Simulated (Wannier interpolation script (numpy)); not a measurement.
# Hall conductivity of ferromagnetic Co₃Sn₂S₂

Co₃Sn₂S₂, trigonal, space group R3̄m (No. 166); a = 5.357 Å and c = 13.127 Å. The ferromagnetic state has a spin moment of 1.01 μB a primitive cell. The run is a PBE calculation with spin–orbit coupling in the unnamed code; Wannier functions (3 × 3 × 3 k-points) carry it to the 72 × 72 × 72 points of the sum, with Fermi occupations at 300 K. Moments lie along the c axis. Positive values count along the magnetisation (the majority spins point the other way).

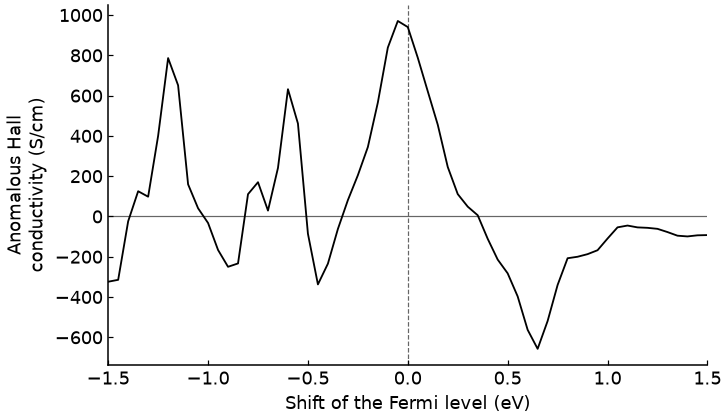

At the Fermi level the anomalous Hall conductivity is 940 S/cm. A shift by up to 0.1 eV either way takes it anywhere between 621 and 970 S/cm. Quantum ESPRESSO, with its own potentials, gives 969 S/cm for the same cell. Small kinks in the curve can come from the finite mesh. A size of about 1130 S/cm is measured on single crystals at low temperature (E. Liu and co-workers, Nature Physics 14, 1125, 2018). Moving along the axis means filling or emptying the same bands, so it only hints at what an alloy would do. What impurities add to the effect isn't part of this sum.

Run time: 7.9 min on 16 threads of Arm Neoverse N1, shared host (Wannier interpolation script, sums over meshes up to 72×72×72, PBE, spin-orbit, Co3Sn2S2, 7 atoms, k-mesh 3×3×3, cutoff 910 eV). The earlier runs whose files it reads are not counted.
